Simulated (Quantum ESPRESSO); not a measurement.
# Angle-resolved view of monolayer H-MoS2, part 6 of 6

Aim: the bands that angle-resolved photoemission would see on monolayer H-MoS2, and the vacuum level.

What experiments report for this system:
- Band energy, valence band maximum at K above that at Gamma: 0.16 eV (scanning tunnelling spectroscopy; monolayer grown on HOPG; 77 K; Difference of STS thresholds assigned to K and Gamma; monolayer on graphite). “Determination of band alignment in the single-layer MoS2/WSe2 heterojunction”, 2015, pmc:4518320.
- Spin–orbit splitting, valence band splitting at K: 144 meV (ARPES, EDC fit, hv=31 eV; MBE-grown epitaxial monolayer islands on graphene/Ir(111); 20 K; From a fit to the energy distribution curve at K; supported on graphene/Ir(111)). “Narrow photoluminescence peak of epitaxial MoS2 on graphene/Ir(111)”, 2018, arxiv:1809.01886.
- Band energy, valence band maximum at Gamma relative to Fermi level, monolayer: -1.68 eV (ARPES; CVD monolayer flake transferred onto epitaxial graphene on SiC; 300 K; Referenced to the Fermi level, so depends on doping and band alignment with the graphene/SiC substrate). “Large area molybdenum disulphide- epitaxial graphene vertical Van der Waals heterostructures”, 2016, pmc:4894673.

Quantum ESPRESSO 7.5; DFT, PBEsol, plane waves, ultrasoft GBRV pseudopotentials, scalar-relativistic (the session's first sound run).

So far, gap on the k-mesh (eV): step 3 (relaxation) 1.62; step 7 (with spin–orbit coupling: self-consistent run) 1.62.

## 9. With spin–orbit coupling

Level of this step: DFT, PBEsol, plane waves, norm-conserving PseudoDojo pseudopotentials, with spin-orbit coupling (Quantum ESPRESSO).

The bands are solved at chosen points on the fixed potential.

Contents of bands.in:

```
&control
  calculation = 'bands'
  prefix = 'pes'
  outdir = './tmp'
  pseudo_dir = './pp'
  verbosity = 'high'
/
&system
  ibrav = 0
  nat = 3
  ntyp = 2
  ecutwfc = 80.0
  ecutrho = 320.0
  occupations = 'smearing'
  nbnd = 42
  smearing = 'fd'
  degauss = 0.00147
  noncolin = .true.
  lspinorb = .true.
/
&electrons
  conv_thr = 1.8e-08
  mixing_beta = 0.3
  electron_maxstep = 120
  mixing_mode = 'local-TF'
  diago_full_acc = .true.
/
ATOMIC_SPECIES
S 32.0600 S.upf
Mo 95.9500 Mo.upf
CELL_PARAMETERS angstrom
 3.168999940 0.000000000 0.000000000
 -1.584499970 2.744433170 0.000000000
 0.000000000 0.000000000 18.130295470
ATOMIC_POSITIONS crystal
S 0.666666670 0.333333330 0.585192230
Mo 0.333333330 0.666666670 0.500000000
S 0.666666670 0.333333330 0.414807770
K_POINTS crystal
61
 0.33333333 0.33333333 0.00000000 1
 0.31666667 0.31666667 0.00000000 1
 0.30000000 0.30000000 0.00000000 1
 0.28333333 0.28333333 0.00000000 1
 0.26666667 0.26666667 0.00000000 1
 0.25000000 0.25000000 0.00000000 1
 ! [... 53 more points ...]
 0.34166667 0.31666667 0.00000000 1
 0.33333333 0.33333333 0.00000000 1
```

Launch:

```bash
> OMP_NUM_THREADS=1 mpirun -n 4 pw.x -nk 4 -in bands.in > bands.out
```

The log of the run:

```text
[banner, memory and clock lines left out]
Program PWSCF v.7.5 starts

          URL

     Atomic positions and unit cell read from directory:
     ./tmp/pes.save/

     Message from routine setup:
     using ibrav=0 with symmetry is DISCOURAGED, use correct ibrav instead

     G-vector sticks info

     bravais-lattice index     =            0
     lattice parameter (alat)  =       5.9885  a.u.
     unit-cell volume          =    1064.0851 (a.u.)^3
     number of atoms/cell      =            3
     number of atomic types    =            2
     number of electrons       =        26.00
     number of Kohn-Sham states=           42
     kinetic-energy cutoff     =      80.0000  Ry
     charge density cutoff     =     320.0000  Ry
     Exchange-correlation= PBESOL
                           (   1   4  10   8   0   0   0)
     Non magnetic calculation with spin-orbit

     celldm(1)=   5.988542  celldm(2)=   0.000000  celldm(3)=   0.000000
     celldm(4)=   0.000000  celldm(5)=   0.000000  celldm(6)=   0.000000

     crystal axes: (cart. coord. in units of alat)
               a(1) = (   1.000000   0.000000   0.000000 )
               a(2) = (  -0.500000   0.866025   0.000000 )
               a(3) = (   0.000000   0.000000   5.721141 )

     reciprocal axes: (cart. coord. in units 2 pi/alat)
               b(1) = (  1.000000  0.577351 -0.000000 )
               b(2) = (  0.000000  1.154701  0.000000 )
               b(3) = (  0.000000 -0.000000  0.174790 )

     PseudoPot. # 1 for S  read from file:
     ./pp/S.upf
     Pseudo is Norm-conserving + core correction, Zval =  6.0
     Generated using ONCVPSP code by D. R. Hamann
     Using radial grid of 1146 points, 10 beta functions with:
                l(1) =   0
                l(2) =   0
                l(3) =   1
                l(4) =   1
                l(5) =   1
                l(6) =   1
                l(7) =   2
                l(8) =   2
                l(9) =   2
               l(10) =   2

     PseudoPot. # 2 for Mo read from file:
     ./pp/Mo.upf
     Pseudo is Norm-conserving + core correction, Zval = 14.0
     Generated using ONCVPSP code by D. R. Hamann
     Using radial grid of 1640 points, 10 beta functions with:
                l(1) =   0
                l(2) =   0
                l(3) =   1
                l(4) =   1
                l(5) =   1
                l(6) =   1
                l(7) =   2
                l(8) =   2
                l(9) =   2
               l(10) =   2

     atomic species   valence    mass     pseudopotential
     S                 6.00    32.06000     S ( 1.00)
     Mo               14.00    95.95000     Mo( 1.00)

     12 Sym. Ops. (no inversion) found

                                    s                        frac. trans.

      isym =  1     identity

 cryst.   s( 1) = (     1          0          0      )
                  (     0          1          0      )
                  (     0          0          1      )

 cart.    s( 1) = (  1.0000000  0.0000000  0.0000000 )
                  (  0.0000000  1.0000000  0.0000000 )
                  (  0.0000000  0.0000000  1.0000000 )

      isym =  2     180 deg rotation - cart. axis [0,1,0]

 cryst.   s( 2) = (    -1          0          0      )
                  (     1          1          0      )
                  (     0          0         -1      )

 cart.    s( 2) = ( -1.0000000  0.0000000  0.0000000 )
                  (  0.0000000  1.0000000  0.0000000 )
                  (  0.0000000  0.0000000 -1.0000000 )

      isym =  3     120 deg rotation - cryst. axis [0,0,1]

 cryst.   s( 3) = (     0          1          0      )
                  (    -1         -1          0      )
                  (     0          0          1      )

 cart.    s( 3) = ( -0.5000000 -0.8660258  0.0000000 )
                  (  0.8660250 -0.5000000  0.0000000 )
                  (  0.0000000  0.0000000  1.0000000 )

      isym =  4     120 deg rotation - cryst. axis [0,0,-1]

 cryst.   s( 4) = (    -1         -1          0      )
                  (     1          0          0      )
                  (     0          0          1      )

 cart.    s( 4) = ( -0.5000000  0.8660258  0.0000000 )
                  ( -0.8660250 -0.5000000  0.0000000 )
                  (  0.0000000  0.0000000  1.0000000 )

      isym =  5     180 deg rotation - cryst. axis [1,-1,0]

 cryst.   s( 5) = (     0         -1          0      )
[...]
cart.    s( 5) = (  0.5000000 -0.8660258  0.0000000 )
[...]
isym =  6     180 deg rotation - cryst. axis [2,1,0]

 cryst.   s( 6) = (     1          1          0      )
[...]
cart.    s( 6) = (  0.5000000  0.8660258  0.0000000 )
[...]
isym =  7     inv. 180 deg rotation - cart. axis [0,0,1]

 cryst.   s( 7) = (     1          0          0      )
[...]
cart.    s( 7) = (  1.0000000  0.0000000  0.0000000 )
[...]
isym =  8     inv. 180 deg rotation - cart. axis [1,0,0]

 cryst.   s( 8) = (    -1          0          0      )
[...]
cart.    s( 8) = ( -1.0000000  0.0000000  0.0000000 )
[...]
isym =  9     inv.  60 deg rotation - cryst. axis [0,0,1]

 cryst.   s( 9) = (    -1         -1          0      )
[...]
cart.    s( 9) = ( -0.5000000  0.8660258  0.0000000 )
[...]
isym = 10     inv.  60 deg rotation - cryst. axis [0,0,-1]

 cryst.   s(10) = (     0          1          0      )
[...]
cart.    s(10) = ( -0.5000000 -0.8660258  0.0000000 )
[...]
isym = 11     inv. 180 deg rotation - cryst. axis [0,1,0]

 cryst.   s(11) = (     1          1          0      )
                  (     0         -1          0      )
                  (     0          0          1      )

 cart.    s(11) = (  0.5000000  0.8660258  0.0000000 )
                  (  0.8660250 -0.5000000  0.0000000 )
                  (  0.0000000  0.0000000  1.0000000 )

      isym = 12     inv. 180 deg rotation - cryst. axis [1,1,0]

 cryst.   s(12) = (     0         -1          0      )
                  (    -1          0          0      )
                  (     0          0          1      )

 cart.    s(12) = (  0.5000000 -0.8660258  0.0000000 )
                  ( -0.8660250 -0.5000000  0.0000000 )
                  (  0.0000000  0.0000000  1.0000000 )

   Cartesian axes

     site n.     atom                  positions (alat units)
         1        S      tau(   1) = (   0.5000000   0.2886750   3.3479673  )
         2        Mo     tau(   2) = (  -0.0000000   0.5773500   2.8605705  )
[...]
k(    4) = (   0.2833333   0.4907480   0.0000000), wk =   0.0163934
        k(    5) = (   0.2666667   0.4618804   0.0000000), wk =   0.0163934
        k(    6) = (   0.2500000   0.4330129   0.0000000), wk =   0.0163934
        k(    7) = (   0.2333333   0.4041454   0.0000000), wk =   0.0163934
        k(    8) = (   0.2166667   0.3752779   0.0000000), wk =   0.0163934
        k(    9) = (   0.2000000   0.3464103   0.0000000), wk =   0.0163934
        k(   10) = (   0.1833333   0.3175428   0.0000000), wk =   0.0163934
        k(   11) = (   0.1666667   0.2886753   0.0000000), wk =   0.0163934
        k(   12) = (   0.1500000   0.2598077   0.0000000), wk =   0.0163934
        k(   13) = (   0.1333333   0.2309402   0.0000000), wk =   0.0163934
        k(   14) = (   0.1166667   0.2020727   0.0000000), wk =   0.0163934
        k(   15) = (   0.1000000   0.1732052   0.0000000), wk =   0.0163934
        k(   16) = (   0.0833333   0.1443376   0.0000000), wk =   0.0163934
[...]
cryst. coord.
[...]
k(   54) = (   0.3916667   0.2166667   0.0000000), wk =   0.0163934
        k(   55) = (   0.3833333   0.2333333   0.0000000), wk =   0.0163934
        k(   56) = (   0.3750000   0.2500000   0.0000000), wk =   0.0163934
        k(   57) = (   0.3666667   0.2666667   0.0000000), wk =   0.0163934
        k(   58) = (   0.3583333   0.2833333   0.0000000), wk =   0.0163934
        k(   59) = (   0.3500000   0.3000000   0.0000000), wk =   0.0163934
        k(   60) = (   0.3416667   0.3166667   0.0000000), wk =   0.0163934
        k(   61) = (   0.3333333   0.3333333   0.0000000), wk =   0.0163934

     Dense  grid:   102711 G-vectors     FFT dimensions: (  36,  36, 200)

     Dynamical RAM for                 wfc:      16.48 MB

     Dynamical RAM for     wfc (w. buffer):      16.48 MB

     Dynamical RAM for           str. fact:       3.13 MB

     Dynamical RAM for           local pot:       0.00 MB

     Dynamical RAM for          nlocal pot:      20.01 MB

     Dynamical RAM for                qrad:       7.52 MB

     Dynamical RAM for          rho,v,vnew:      42.54 MB

     Dynamical RAM for           G-vectors:       6.66 MB

     Dynamical RAM for          h,s,v(r/c):       0.32 MB

     Dynamical RAM for          <psi|beta>:       0.13 MB

     Dynamical RAM for                 psi:      32.96 MB

     Dynamical RAM for                hpsi:      32.96 MB

     Dynamical RAM for      wfcinit/wfcrot:      24.76 MB

     The potential is recalculated from file :
     ./tmp/pes.save/charge-density

     Starting wfcs are   36 randomized atomic wfcs +    6 random wfcs

     Band Structure Calculation
     Davidson diagonalization with overlap

     Computing kpt #:     1  of    16 on this pool

     Computing kpt #:     2  of    16 on this pool

     Computing kpt #:     3  of    16 on this pool

     Computing kpt #:     4  of    16 on this pool

     Computing kpt #:     5  of    16 on this pool

     Computing kpt #:     6  of    16 on this pool

     Computing kpt #:     7  of    16 on this pool

     Computing kpt #:     8  of    16 on this pool

     Computing kpt #:     9  of    16 on this pool

     Computing kpt #:    10  of    16 on this pool

     Computing kpt #:    11  of    16 on this pool

     Computing kpt #:    12  of    16 on this pool

     Computing kpt #:    13  of    16 on this pool

     Computing kpt #:    14  of    16 on this pool

     Computing kpt #:    15  of    16 on this pool

     Computing kpt #:    16  of    16 on this pool

     ethr =  6.92E-11,  avg # of iterations = 54.1

     End of band structure calculation

          k = 0.3333 0.5774 0.0000 ( 12822 PWs)   bands (ev):

   -61.1394 -61.1394 -37.0993 -37.0730 -34.6867 -34.6327 -34.5680 -34.5509
   -12.4696 -12.4012 -12.3564 -12.3523  -6.0165  -6.0098  -5.1604  -5.1249
    -4.6721  -4.6083  -4.0652  -4.0475  -3.3907  -3.3405  -2.5941  -2.5706
    -0.5749  -0.4277   1.1890   1.1922   2.6321   2.6652   3.1256   3.2659
     4.5013   4.5845   6.6825   6.8065   7.1424   7.1457   9.1155   9.1243
    10.0213  10.0486

          k = 0.3167 0.5485 0.0000 ( 12810 PWs)   bands (ev):

   -61.1395 -61.1395 -37.0987 -37.0727 -34.6863 -34.6339 -34.5656 -34.5497
   -12.4799 -12.4122 -12.3618 -12.3576  -5.9970  -5.9901  -5.2510  -5.2153
    -4.5745  -4.5162  -4.0417  -4.0294  -3.4163  -3.3691  -2.5615  -2.5414
    -0.6052  -0.4619   1.2304   1.2317   2.6431   2.6744   3.0875   3.2266
     4.4825   4.5640   6.6592   6.7612   7.2202   7.2453   9.0722   9.0808
     9.9401   9.9663

          k = 0.3000 0.5196 0.0000 ( 12824 PWs)   bands (ev):

   -61.1401 -61.1401 -37.0969 -37.0717 -34.6844 -34.6363 -34.5596 -34.5467
   -12.5129 -12.4478 -12.3784 -12.3742  -5.9368  -5.9295  -5.4091  -5.3781
    -4.3891  -4.3419  -3.9812  -3.9775  -3.4846  -3.4432  -2.4719  -2.4594
    -0.6914  -0.5574   1.3360   1.3479   2.6676   2.6920   2.9740   3.1079
     4.4338   4.5100   6.6672   6.7440   7.3764   7.4256   8.9433   8.9511
     9.7240   9.7445

          k = 0.2833 0.4907 0.0000 ( 12832 PWs)   bands (ev):

   -61.1411 -61.1411 -37.0935 -37.0697 -34.6806 -34.6379 -34.5515 -34.5423
[...]
9.4397   9.4497

          k = 0.2667 0.4619 0.0000 ( 12832 PWs)   bands (ev):

[...]
9.1502   9.1548

          k = 0.2500 0.4330 0.0000 ( 12821 PWs)   bands (ev):

[...]
8.9185   8.9431

          k = 0.2333 0.4041 0.0000 ( 12843 PWs)   bands (ev):

[...]
8.8015   8.8319

          k = 0.2167 0.3753 0.0000 ( 12861 PWs)   bands (ev):

[...]
8.6330   8.6415

          k = 0.2000 0.3464 0.0000 ( 12875 PWs)   bands (ev):

[...]
8.3559   8.3642

          k = 0.1833 0.3175 0.0000 ( 12875 PWs)   bands (ev):

[...]
8.3123   8.3340

          k = 0.1667 0.2887 0.0000 ( 12879 PWs)   bands (ev):

[...]
8.5420   8.5521

          k = 0.1500 0.2598 0.0000 ( 12881 PWs)   bands (ev):

[...]
8.6295   8.6297

          k = 0.1333 0.2309 0.0000 ( 12883 PWs)   bands (ev):

[...]
8.4631   8.4631

          k = 0.1167 0.2021 0.0000 ( 12877 PWs)   bands (ev):

[...]
8.0419   8.0475

          k = 0.1000 0.1732 0.0000 ( 12901 PWs)   bands (ev):

[...]
7.5758   7.5819

          k = 0.0833 0.1443 0.0000 ( 12917 PWs)   bands (ev):

[...]
7.1401   7.1444

[...]
k = 0.3917 0.4763 0.0000 ( 12832 PWs)   bands (ev):

[...]
9.3745   9.4155

          k = 0.3833 0.4907 0.0000 ( 12804 PWs)   bands (ev):

[...]
9.5130   9.5497

          k = 0.3750 0.5052 0.0000 ( 12796 PWs)   bands (ev):

[...]
9.6425   9.6759

          k = 0.3667 0.5196 0.0000 ( 12800 PWs)   bands (ev):

[...]
9.7607   9.7915

          k = 0.3583 0.5340 0.0000 ( 12798 PWs)   bands (ev):

[...]
9.8639   9.8929

          k = 0.3500 0.5485 0.0000 ( 12794 PWs)   bands (ev):

[...]
9.9466   9.9744

          k = 0.3417 0.5629 0.0000 ( 12816 PWs)   bands (ev):

[...]
-4.6456  -4.5844  -4.0566  -4.0409  -3.3969  -3.3475  -2.5864  -2.5638
    -0.5820  -0.4357   1.1994   1.2015   2.6356   2.6682   3.1167   3.2568
     4.4961   4.5788   6.6687   6.7835   7.1692   7.1815   9.1061   9.1148
    10.0016  10.0290

          k = 0.3333 0.5774 0.0000 ( 12822 PWs)   bands (ev):

   -61.1394 -61.1394 -37.0993 -37.0730 -34.6867 -34.6327 -34.5680 -34.5509
   -12.4696 -12.4012 -12.3564 -12.3523  -6.0165  -6.0098  -5.1604  -5.1249
    -4.6721  -4.6083  -4.0652  -4.0475  -3.3907  -3.3405  -2.5941  -2.5706
    -0.5749  -0.4277   1.1890   1.1922   2.6321   2.6652   3.1256   3.2659
     4.5013   4.5845   6.6825   6.8065   7.1424   7.1457   9.1155   9.1243
    10.0213  10.0486

     XML data file, pseudopotentials, collected wavefunctions

                                        0.00s GPU  (    1009 calls)
```

It took 2 min on 4 MPI ranks of AMD EPYC 9R45, shared host.

This step gave:

- gap on the path: 1.617 eV
- least direct gap on the path: 1.617 eV
- valence top on path: 1.00e-4 eV

The electronic bands at the labelled points (eV, zero at the valence-band maximum; v1 is the highest filled band, c1 the lowest empty one):

| point | v4 | v3 | v2 | v1 | c1 | c2 | c3 | c4 |
| --- | --- | --- | --- | --- | --- | --- | --- | --- |
| K | -2.17 | -2.14 | -0.15 | 0.00 | 1.62 | 1.62 | 3.06 | 3.09 |
| Γ | -1.56 | -1.56 | 0.00 | 0.00 | 2.73 | 2.73 | 2.81 | 2.81 |
| M | -1.03 | -1.03 | -0.68 | -0.68 | 2.23 | 2.23 | 2.78 | 2.78 |
| K | -2.17 | -2.14 | -0.15 | 0.00 | 1.62 | 1.62 | 3.06 | 3.09 |

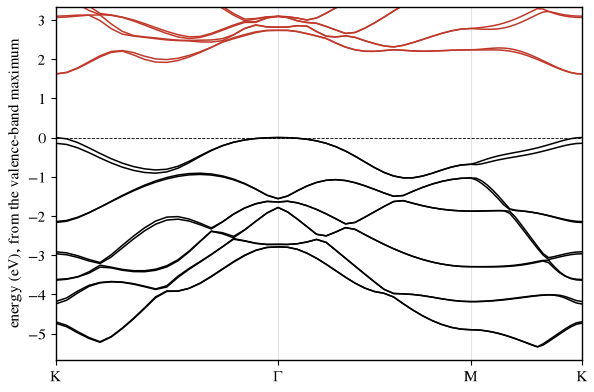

Electronic bands along the path; lines of filled and empty bands in two colours.

The path shows a direct gap of 1.62 eV (valence top at K, conduction bottom at K).

## 10. Outcome

* ionisation potential: 5.96 eV
* electron affinity (Kohn–Sham): 4.33 eV

The valence top of monolayer H-MoS2 lies 5.96 eV below the vacuum and the lowest empty level 4.33 eV without spin–orbit coupling (5.94 and 4.33 eV with it). The gap on the path is indirect, from Γ to K; with spin–orbit coupling it is direct at K, 1.62 eV. The scalar-relativistic gap is 0.78 eV wider than in the crystal as given, the usual direction, since the bands that disperse along the stacking narrow in few sheets; relaxation of the sheet may add to it. Against experiment, the valence top at K less that at Γ, with spin–orbit coupling, is 0.00 eV here and 0.16 eV measured (“Determination of band alignment in the single-layer MoS2/WSe2 heterojunction”, 2015, pmc:4518320), 0.16 eV lower in the calculation. Against experiment, the spin–orbit splitting of the valence top at K is 0.15 eV here and 0.14 eV measured (“Narrow photoluminescence peak of epitaxial MoS2 on graphene/Ir(111)”, 2018, arxiv:1809.01886), alike to 0.05 eV. The measured sheets lay on substrates, which the free-standing cell leaves out. The in-plane lattice is the parent's, not this functional's own, and band edges are sensitive to such strain. The affinity uses the Kohn–Sham gap, which is too small, so the true affinity is lower and the true ionisation potential usually higher.

[Logs are printed without paths, hosts, clocks, repeated set-up lines and the standing remarks that a program may print on its own settings, such as how far it seeks lower states.]

[Hosts, paths, dates, database ids (printed as entryN), source tags and the programs' standing remarks are cut or masked in the printed files.]

[Maps of the electrostatic potential energy from the unnamed code leave out the sawtooth potential of an applied field or a dipole correction, so their vacuum need not be flat; work functions include it.]
